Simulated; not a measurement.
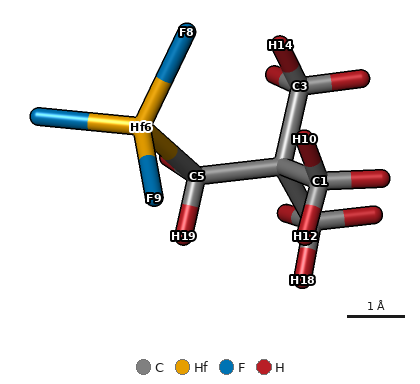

*The input geometry (stick view, seen at a tilt; atoms are numbered from 1 in the order of the input). Sticks mark near contacts.*

# Run report: C5H11F3Hf, molecular dynamics (part 1 of 3)

- system: C5H11F3Hf, SMILES CC(C)(C)[CH2][Hf]([F])([F])[F]
- method: RKS revPBE/def2-SVP

The geometry comes from this level: PBE0-D4/def2-TZVP. Figures and captions count atoms from 1; the log counts them from 0 in places.

**The program's output**
```
Functional definition: revPBE
  name "revPBE"
  cite "Zhang & Yang, Phys. Rev. Lett. 80, 890 (1998) doi:10.1103/PhysRevLett.80.890"
  cite "Perdew, Burke & Ernzerhof, Phys. Rev. Lett. 77, 3865 (1996) doi:10.1103/PhysRevLett.77.3865"
  parameter kappa = 1.245
  parameter beta = 0.06672455060314922
  exchange = pbe_x(kappa = kappa, mu = beta*pi^2/3)
  correlation = pbe_c(beta = beta)
2186 factors; their error is unknown
mean field evaluation 1: about -14793.2643 eV, gradient 1.0e2 eV
mean field evaluation 2: about -14582.2353 eV, gradient 2.9e2 eV
mean field evaluation 4: about -14815.3383 eV, gradient 1.8e1 eV
mean field evaluation 8: about -14816.0461 eV, gradient 2.3e-1 eV
mean field evaluation 16: about -14815.9079 eV, gradient 1.5e-3 eV
mean field -14815.90791910 eV, -544.4745734437 hartree, gradient 5.0e-5 eV, S^2 0.000000; 0 other end points of the search recorded, 0 dependent functions left out
the calculation of the forces begins
reference -14815.90801394 eV, -544.4745769291 hartree; 40, 40 occupied and 159, 159 virtual orbitals, 2186 factors
md step     0: t =     0.00 fs  T =   300.0 K  F+E_penalty+E_count = -14815.90791910 eV  E_kin = 0.698004 eV  conserved = -14815.20991510 eV  (33 SCF iters)
these checks for a lower state are left out or cut short: starts, cluster_reference, orbital_swaps, neighbouring_geometries, increment
2186 factors; their error is unknown
mean field -14815.85653228 eV, -544.4726850130 hartree, gradient 2.6e-5 eV, S^2 0.000000; 0 other end points of the search recorded, 0 dependent functions left out
[... from here on the field's lines of each further geometry are left out, up to the last ...]
md step     1: t =     1.00 fs  T =   279.7 K  F+E_penalty+E_count = -14815.85653228 eV  E_kin = 0.650820 eV  conserved = -14815.20571240 eV  (32 SCF iters)
md step     2: t =     2.00 fs  T =   241.0 K  F+E_penalty+E_count = -14815.76036916 eV  E_kin = 0.560811 eV  conserved = -14815.19955791 eV  (32 SCF iters)
md step     3: t =     3.00 fs  T =   217.5 K  F+E_penalty+E_count = -14815.70615969 eV  E_kin = 0.506090 eV  conserved = -14815.20007012 eV  (33 SCF iters)
md step     4: t =     4.00 fs  T =   209.8 K  F+E_penalty+E_count = -14815.69127745 eV  E_kin = 0.488132 eV  conserved = -14815.20314506 eV  (33 SCF iters)
md step     5: t =     5.00 fs  T =   200.8 K  F+E_penalty+E_count = -14815.67066357 eV  E_kin = 0.467108 eV  conserved = -14815.20355519 eV  (33 SCF iters)
md step     6: t =     6.00 fs  T =   184.5 K  F+E_penalty+E_count = -14815.63206788 eV  E_kin = 0.429312 eV  conserved = -14815.20275591 eV  (33 SCF iters)
md step     7: t =     7.00 fs  T =   165.7 K  F+E_penalty+E_count = -14815.58687672 eV  E_kin = 0.385441 eV  conserved = -14815.20143615 eV  (33 SCF iters)
md step     8: t =     8.00 fs  T =   155.1 K  F+E_penalty+E_count = -14815.55983365 eV  E_kin = 0.360978 eV  conserved = -14815.19885537 eV  (33 SCF iters)
md step     9: t =     9.00 fs  T =   168.0 K  F+E_penalty+E_count = -14815.58957121 eV  E_kin = 0.390817 eV  conserved = -14815.19875393 eV  (33 SCF iters)
md step    10: t =    10.00 fs  T =   201.7 K  F+E_penalty+E_count = -14815.67355175 eV  E_kin = 0.469184 eV  conserved = -14815.20436794 eV  (33 SCF iters)
md step    11: t =    11.00 fs  T =   224.7 K  F+E_penalty+E_count = -14815.73166598 eV  E_kin = 0.522856 eV  conserved = -14815.20881011 eV  (33 SCF iters)
md step    12: t =    12.00 fs  T =   213.9 K  F+E_penalty+E_count = -14815.70306811 eV  E_kin = 0.497763 eV  conserved = -14815.20530468 eV  (33 SCF iters)
md step    13: t =    13.00 fs  T =   188.4 K  F+E_penalty+E_count = -14815.63766393 eV  E_kin = 0.438237 eV  conserved = -14815.19942707 eV  (33 SCF iters)
md step    14: t =    14.00 fs  T =   179.5 K  F+E_penalty+E_count = -14815.61766824 eV  E_kin = 0.417528 eV  conserved = -14815.20014024 eV  (33 SCF iters)
md step    15: t =    15.00 fs  T =   185.8 K  F+E_penalty+E_count = -14815.63617787 eV  E_kin = 0.432209 eV  conserved = -14815.20396936 eV  (33 SCF iters)
md step    16: t =    16.00 fs  T =   185.9 K  F+E_penalty+E_count = -14815.63723208 eV  E_kin = 0.432443 eV  conserved = -14815.20478886 eV  (33 SCF iters)
md step    17: t =    17.00 fs  T =   171.3 K  F+E_penalty+E_count = -14815.60229110 eV  E_kin = 0.398656 eV  conserved = -14815.20363545 eV  (33 SCF iters)
md step    18: t =    18.00 fs  T =   148.7 K  F+E_penalty+E_count = -14815.54754178 eV  E_kin = 0.345866 eV  conserved = -14815.20167589 eV  (33 SCF iters)
md step    19: t =    19.00 fs  T =   132.5 K  F+E_penalty+E_count = -14815.50707946 eV  E_kin = 0.308290 eV  conserved = -14815.19878945 eV  (33 SCF iters)
the calculation of the forces begins
reference -14815.52448144 eV, -544.4604823697 hartree; 40, 40 occupied and 159, 159 virtual orbitals, 2186 factors
2186 factors; their error is unknown
mean field -14815.52438544 eV, -544.4604788418 hartree, gradient 2.2e-5 eV, S^2 0.000000; 1 other end points of the search recorded, 0 dependent functions left out
the calculation of the forces begins
reference -14815.52448144 eV, -544.4604823697 hartree; 40, 40 occupied and 159, 159 virtual orbitals, 2186 factors
md step    20: t =    20.00 fs  T =   140.0 K  F+E_penalty+E_count = -14815.52438544 eV  E_kin = 0.325634 eV  conserved = -14815.19875126 eV  (35 SCF iters)
```

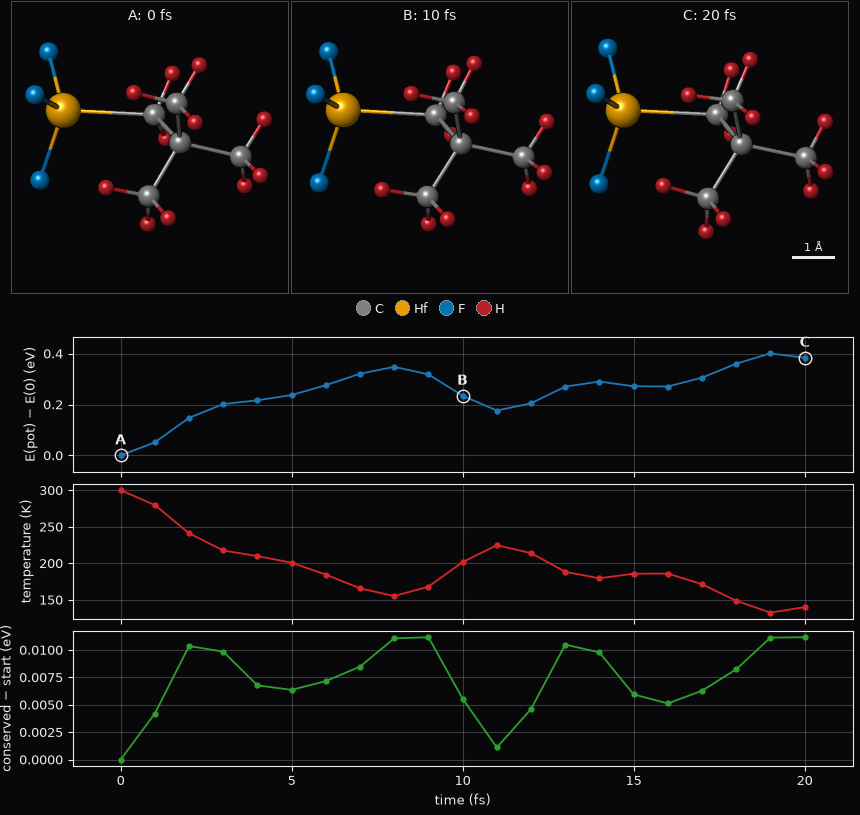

*Frames of the molecular dynamics (ball-and-stick, seen at a tilt) above the curves, on which the letters mark them.*

The trajectory kept here has 21 frames over 20 fs. The temperature starts at 300 K, ranges from 133 to 300 K and averages 179 K over the second half. The potential energy ends 0.384 eV above its first value. The conserved quantity stays within 0.011 eV. After an unweighted best fit of the last frame on the first, the root-mean-square displacement is 0.14 Å.

```
Total energy: -14815.52448144 eV, -544.4604823697 hartree
Atom 0 at    -0.163133    -1.203189    -1.019047 Å, force     0.906445     1.279164    -1.673617 eV/Å
Atom 1 at    -0.631012     0.017603    -0.147075 Å, force    -0.158300    -0.173343     1.617973 eV/Å
Atom 2 at    -0.375040     1.351295    -0.924286 Å, force    -1.228769    -1.105942     0.204356 eV/Å
Atom 3 at    -2.167600    -0.149095     0.303378 Å, force     1.619827    -0.031455    -2.606661 eV/Å
Atom 4 at     0.268779     0.138438     1.192022 Å, force     0.315651     0.287122    -0.679795 eV/Å
Atom 5 at     2.500899    -0.108412     0.810045 Å, force    -0.357672    -1.510755    -0.391438 eV/Å
Atom 6 at     3.323067     0.845876     2.247214 Å, force     0.126426     0.056235     0.301641 eV/Å
Atom 7 at     2.969677     0.780885    -0.849381 Å, force    -0.066739    -0.122264     0.213895 eV/Å
Atom 8 at     2.800871    -2.082673     0.790926 Å, force    -0.127296     1.442206     0.110140 eV/Å
Atom 9 at     0.900686    -0.958906    -1.458066 Å, force    -1.232153    -0.590484     0.756316 eV/Å
Atom 10 at    -0.756847    -1.283230    -1.982298 Å, force     0.082679     0.109522     0.646838 eV/Å
Atom 11 at    -0.173480    -2.209755    -0.572021 Å, force     0.060395     0.002976     0.438845 eV/Å
Atom 12 at    -1.056866     1.356050    -1.792129 Å, force     0.194097     0.258201    -0.397421 eV/Å
Atom 13 at     0.665769     1.364458    -1.208720 Å, force     0.810280     0.164203    -0.657431 eV/Å
Atom 14 at    -0.553971     2.261095    -0.338101 Å, force    -0.281978     0.166470     0.370748 eV/Å
Atom 15 at    -2.389151     0.605371     1.011420 Å, force    -0.596815     1.321551     1.119196 eV/Å
Atom 16 at    -2.829940    -0.064118    -0.600676 Å, force     0.138198     0.085356     0.397247 eV/Å
Atom 17 at    -2.349412    -1.113824     0.741545 Å, force    -0.060294    -1.056050     0.528927 eV/Å
Atom 18 at    -0.022698    -0.576723     2.000212 Å, force    -0.035815    -0.033461    -0.144770 eV/Å
Atom 19 at     0.159118     1.179712     1.629568 Å, force    -0.108168    -0.549253    -0.154989 eV/Å
Dipole moment:    -0.366955     0.050107    -0.013893 e Å
```

**Trajectory as extended XYZ (Å, eV, eV/Å), 21 frames, from step=0 to step=20**
```
20
Properties=species:S:1:pos:R:3:forces:R:3 step=0 time_fs=0.0 energy=-14815.90792 temperature=300.0
C    -0.1675   -1.1553   -0.9779    0.0279  -0.0399  -0.0301
C    -0.5909    0.0441   -0.1294    0.0131   0.0060   0.0066
C    -0.4906    1.3168   -0.9663   -0.0054   0.0429  -0.0356
C    -2.0404   -0.1481    0.3150   -0.0272  -0.0006   0.0199
C     0.3225    0.1570    1.1032    0.3023  -0.0329  -0.0555
Hf    2.4961   -0.1053    0.8040   -0.1855   0.0582   0.0483
F     3.3018    0.7370    2.3073    0.2878   0.3270   0.5894
F     2.9880    0.7342   -0.8352    0.2107   0.3443  -0.6298
F     2.7962   -1.9859    0.8043    0.1038  -0.7407   0.0192
H     0.8321   -1.0157   -1.4111    0.4446   0.0283  -0.2327
H    -0.8472   -1.3010   -1.8218   -0.3209  -0.1142  -0.4469
H    -0.1593   -2.0778   -0.3909   -0.0064  -0.4988   0.2515
H    -1.1380    1.2541   -1.8453   -0.3144   0.0174  -0.4624
H     0.5301    1.4897   -1.3190    0.4820   0.1116  -0.1770
H    -0.8002    2.1898   -0.3850   -0.1538   0.4738   0.2528
H    -2.3676    0.6860    0.9414   -0.2122   0.4051   0.3242
H    -2.7126   -0.2079   -0.5465   -0.3798  -0.0357  -0.4058
H    -2.1532   -1.0680    0.8953   -0.1079  -0.4600   0.3007
H     0.0696   -0.6421    1.8208   -0.0836  -0.3528   0.3699
H     0.1312    1.0982    1.6371   -0.0750   0.4610   0.2935
20
Properties=species:S:1:pos:R:3:forces:R:3 step=1 time_fs=1.0 energy=-14815.85653 temperature=279.7
C    -0.1628   -1.1525   -0.9864   -0.8596  -0.4051   1.1453
C    -0.5937    0.0402   -0.1232    0.1220   0.0763  -0.4101
C    -0.4849    1.3141   -0.9637    0.4160   0.3891  -0.1067
C    -2.0449   -0.1485    0.3118   -0.2486   0.1686   1.1992
C     0.3190    0.1554    1.1046    0.3395  -0.2834  -0.0736
Hf    2.4968   -0.1046    0.8047   -0.3370  -0.2947  -0.1086
F     3.2992    0.7385    2.2974    0.3998   0.4440   0.7964
F     2.9861    0.7349   -0.8331    0.2264   0.3603  -0.6660
F     2.7965   -1.9930    0.8033    0.0804  -0.5289   0.0207
H     0.8162   -1.0358   -1.3918    1.4718   0.2596  -0.7180
H    -0.8460   -1.2963   -1.8120   -0.5434  -0.1973  -0.7863
H    -0.1570   -2.0712   -0.3786   -0.0629  -0.3470   0.0484
H    -1.1156    1.2806   -1.8574   -0.4222  -0.0732  -0.3618
H     0.5464    1.4895   -1.3393    0.0060   0.0083   0.1584
H    -0.7912    2.1869   -0.3670   -0.0494   0.3352   0.0707
H    -2.3917    0.7030    0.9598    0.1627  -0.3380  -0.2024
H    -2.7203   -0.1906   -0.5362   -0.5368  -0.0960  -0.7026
H    -2.1677   -1.0878    0.9009   -0.0353   0.1391  -0.0784
H     0.0519   -0.6324    1.8318   -0.0371  -0.3321   0.3316
H     0.1243    1.0957    1.6217   -0.0921   0.7153   0.4439
20
Properties=species:S:1:pos:R:3:forces:R:3 step=2 time_fs=2.0 energy=-14815.76037 temperature=241.0
C    -0.1589   -1.1501   -0.9941   -1.4726  -0.7642   1.8709
C    -0.5964    0.0363   -0.1173    0.2066   0.1487  -0.7968
C    -0.4789    1.3117   -0.9611    0.6262   0.7771  -0.2735
C    -2.0496   -0.1488    0.3094   -0.5704   0.2102   1.8879
C     0.3158    0.1536    1.1060    0.2911  -0.3900   0.1300
Hf    2.4974   -0.1039    0.8054   -0.4855  -0.6434  -0.2759
F     3.2968    0.7403    2.2879    0.5109   0.5601   0.9992
F     2.9842    0.7359   -0.8314    0.2418   0.3732  -0.6910
F     2.7969   -2.0005    0.8024    0.0592  -0.3175   0.0242
H     0.8145   -1.0534   -1.3793    2.0046   0.3896  -0.9749
H    -0.8500   -1.2934   -1.8097   -0.5490  -0.2316  -0.8678
H    -0.1552   -2.0678   -0.3659   -0.1093  -0.1438  -0.1945
H    -1.0973    1.3064   -1.8729   -0.4006  -0.1541  -0.0970
H     0.5628    1.4894   -1.3580   -0.4004  -0.0847   0.4628
H    -0.7827    2.1873   -0.3482    0.0705   0.1256  -0.1580
H    -2.4142    0.7169    0.9762    0.4565  -0.8580  -0.5799
H    -2.7331   -0.1741   -0.5327   -0.4943  -0.1343  -0.7337
H    -2.1826   -1.1063    0.9059    0.0322   0.6251  -0.3872
H     0.0338   -0.6260    1.8459    0.0438  -0.2045   0.1979
H     0.1165    1.0999    1.6106   -0.0612   0.7168   0.4572
20
Properties=species:S:1:pos:R:3:forces:R:3 step=3 time_fs=3.0 energy=-14815.70616 temperature=217.5
C    -0.1561   -1.1483   -1.0003   -1.4171  -1.0182   1.9116
C    -0.5989    0.0326   -0.1121    0.2567   0.2300  -1.1335
C    -0.4724    1.3099   -0.9587    0.6127   1.1085  -0.4708
C    -2.0548   -0.1490    0.3086   -0.9516   0.1852   1.9796
C     0.3128    0.1515    1.1076    0.1701  -0.2963   0.4936
Hf    2.4981   -0.1032    0.8061   -0.6291  -0.9822  -0.4510
F     3.2947    0.7423    2.2789    0.6186   0.6726   1.1933
F     2.9825    0.7370   -0.8301    0.2560   0.3839  -0.7043
F     2.7973   -2.0081    0.8014    0.0406  -0.1103   0.0306
H     0.8319   -1.0673   -1.3762    1.6224   0.3993  -0.8652
H    -0.8592   -1.2928   -1.8157   -0.3095  -0.2076  -0.6690
H    -0.1546   -2.0659   -0.3550   -0.1367   0.0209  -0.4098
H    -1.0827    1.3307   -1.8893   -0.3044  -0.2340   0.2503
H     0.5753    1.4885   -1.3724   -0.6342  -0.1498   0.6818
H    -0.7734    2.1888   -0.3310    0.1715  -0.0713  -0.3685
H    -2.4323    0.7225    0.9871    0.6359  -1.1019  -0.7628
H    -2.7506   -0.1590   -0.5362   -0.2432  -0.1620  -0.4994
H    -2.1972   -1.1188    0.9071    0.0801   0.8978  -0.5646
H     0.0162   -0.6215    1.8619    0.1422  -0.0276   0.0163
H     0.1082    1.1111    1.6038    0.0190   0.4632   0.3420
20
Properties=species:S:1:pos:R:3:forces:R:3 step=4 time_fs=4.0 energy=-14815.69128 temperature=209.8
C    -0.1544   -1.1474   -1.0049   -0.8444  -1.1534   1.4484
C    -0.6012    0.0291   -0.1077    0.2700   0.3204  -1.4056
C    -0.4654    1.3090   -0.9567    0.4310   1.3096  -0.6163
C    -2.0607   -0.1490    0.3094   -1.2717   0.1428   1.5880
C     0.3099    0.1491    1.1095    0.0198  -0.0557   0.8886
Hf    2.4987   -0.1026    0.8068   -0.7648  -1.3042  -0.6287
F     3.2929    0.7447    2.2706    0.7196   0.7783   1.3736
F     2.9809    0.7383   -0.8291    0.2670   0.3924  -0.7064
F     2.7977   -2.0157    0.8005    0.0243   0.0892   0.0397
H     0.8648   -1.0774   -1.3814    0.5752   0.3458  -0.5072
H    -0.8714   -1.2941   -1.8281    0.0766  -0.1416  -0.2994
H    -0.1552   -2.0637   -0.3480   -0.1418   0.0976  -0.5526
H    -1.0711    1.3528   -1.9034   -0.2011  -0.3113   0.5701
H     0.5818    1.4862   -1.3802   -0.6606  -0.1798   0.7888
H    -0.7626    2.1897   -0.3173    0.2318  -0.1945  -0.5103
H    -2.4443    0.7176    0.9907    0.6944  -1.0792  -0.7520
H    -2.7705   -0.1454   -0.5445    0.1149  -0.1888  -0.1289
H    -2.2111   -1.1228    0.9029    0.1004   0.9287  -0.5956
H    -0.0001   -0.6173    1.8781    0.2351   0.1348  -0.1567
H     0.1000    1.1267    1.6003    0.1243   0.0692   0.1627
20
Properties=species:S:1:pos:R:3:forces:R:3 step=5 time_fs=5.0 energy=-14815.67066 temperature=200.8
C    -0.1534   -1.1473   -1.0084   -0.2075  -1.1763   0.8336
C    -0.6032    0.0258   -0.1045    0.2517   0.4127  -1.6020
C    -0.4581    1.3092   -0.9552    0.1350   1.3370  -0.6472
C    -2.0677   -0.1489    0.3115   -1.3852   0.0907   0.8668
C     0.3070    0.1467    1.1121   -0.1112   0.2310   1.1900
Hf    2.4992   -0.1020    0.8074   -0.8883  -1.6027  -0.8008
F     3.2914    0.7474    2.2629    0.8105   0.8737   1.5340
F     2.9794    0.7398   -0.8284    0.2728   0.3979  -0.6978
F     2.7981   -2.0233    0.7996    0.0091   0.2788   0.0505
H     0.9033   -1.0842   -1.3914   -0.5385   0.2876  -0.1210
H    -0.8829   -1.2968   -1.8434    0.4635  -0.0614   0.0884
H    -0.1572   -2.0606   -0.3463   -0.1270   0.0706  -0.6017
H    -1.0614    1.3719   -1.9120   -0.1371  -0.3766   0.7777
H     0.5819    1.4821   -1.3805   -0.4776  -0.1735   0.7745
H    -0.7495    2.1887   -0.3085    0.2423  -0.2132  -0.5554
H    -2.4497    0.7023    0.9871    0.6267  -0.7953  -0.5463
H    -2.7892   -0.1336   -0.5540    0.4478  -0.2146   0.2236
H    -2.2239   -1.1178    0.8930    0.0879   0.7158  -0.4832
H    -0.0141   -0.6118    1.8928    0.3022   0.2362  -0.2760
H     0.0930    1.1429    1.5983    0.2227  -0.3184  -0.0076
20
Properties=species:S:1:pos:R:3:forces:R:3 step=6 time_fs=6.0 energy=-14815.63207 temperature=184.5
C    -0.1526   -1.1482   -1.0112    0.2345  -1.0831   0.2996
C    -0.6051    0.0229   -0.1026    0.2106   0.4954  -1.7117
C    -0.4506    1.3104   -0.9542   -0.2340   1.1794  -0.5365
C    -2.0758   -0.1487    0.3142   -1.1992   0.0075  -0.0718
C     0.3041    0.1444    1.1157   -0.1883   0.4829   1.3195
Hf    2.4997   -0.1016    0.8080   -0.9946  -1.8709  -0.9578
F     3.2904    0.7506    2.2560    0.8875   0.9551   1.6686
F     2.9781    0.7415   -0.8281    0.2716   0.3987  -0.6794
F     2.7985   -2.0308    0.7987   -0.0061   0.4567   0.0617
H     0.9366   -1.0882   -1.4026   -1.3465   0.2447   0.1697
H    -0.8899   -1.3001   -1.8578    0.7414   0.0104   0.3803
H    -0.1604   -2.0569   -0.3504   -0.0992  -0.0535  -0.5537
H    -1.0531    1.3874   -1.9131   -0.1321  -0.4192   0.8291
H     0.5775    1.4764   -1.3733   -0.1076  -0.1349   0.6440
H    -0.7341    2.1857   -0.3049    0.2038  -0.1216  -0.4953
H    -2.4491    0.6794    0.9783    0.4300  -0.2535  -0.1428
H    -2.8037   -0.1238   -0.5614    0.6650  -0.2320   0.4574
H    -2.2360   -1.1060    0.8785    0.0421   0.2780  -0.2436
H    -0.0252   -0.6040    1.9048    0.3304   0.2530  -0.3158
H     0.0882    1.1561    1.5963    0.2907  -0.5931  -0.1215
20
Properties=species:S:1:pos:R:3:forces:R:3 step=7 time_fs=7.0 energy=-14815.58688 temperature=165.7
C    -0.1516   -1.1500   -1.0137    0.4578  -0.8832  -0.0615
C    -0.6068    0.0204   -0.1021    0.1579   0.5563  -1.7255
C    -0.4433    1.3126   -0.9537   -0.6138   0.8622  -0.2971
C    -2.0848   -0.1485    0.3169   -0.7218  -0.1212  -1.0920
C     0.3010    0.1426    1.1203   -0.1951   0.6546   1.2482
Hf    2.5002   -0.1012    0.8085   -1.0795  -2.1027  -1.0898
F     3.2898    0.7543    2.2499    0.9472   1.0189   1.7716
F     2.9770    0.7434   -0.8282    0.2628   0.3934  -0.6524
F     2.7990   -2.0380    0.7979   -0.0220   0.6219   0.0718
H     0.9570   -1.0899   -1.4122   -1.7656   0.2164   0.3408
H    -0.8898   -1.3033   -1.8686    0.8573   0.0609   0.5191
H    -0.1645   -2.0536   -0.3598   -0.0666  -0.2467  -0.4237
H    -1.0460    1.3989   -1.9063   -0.1873  -0.4318   0.7145
H     0.5720    1.4693   -1.3600    0.3788  -0.0766   0.4262
H    -0.7167    2.1815   -0.3062    0.1248   0.0634  -0.3403
H    -2.4444    0.6542    0.9681    0.1341   0.4772   0.4135
H    -2.8118   -0.1163   -0.5644    0.7273  -0.2322   0.5292
H    -2.2476   -1.0915    0.8616   -0.0275  -0.3090   0.0762
H    -0.0332   -0.5938    1.9138    0.3142   0.1811  -0.2683
H     0.0861    1.1637    1.5931    0.3170  -0.7029  -0.1605
```

Cost: the run behind this (20 atoms in its input) took 29 s on one NVIDIA H100 GPU, with 4 threads of AMD EPYC 7R13. Launch command: `dft run in.yaml --threads 4 --pin off --events-out ev --progress --plain --max-ram 66560MiB --backend cuda --devices 0, --max-vram 37GiB`. The host and GPU were shared with other jobs. The program was a development build.
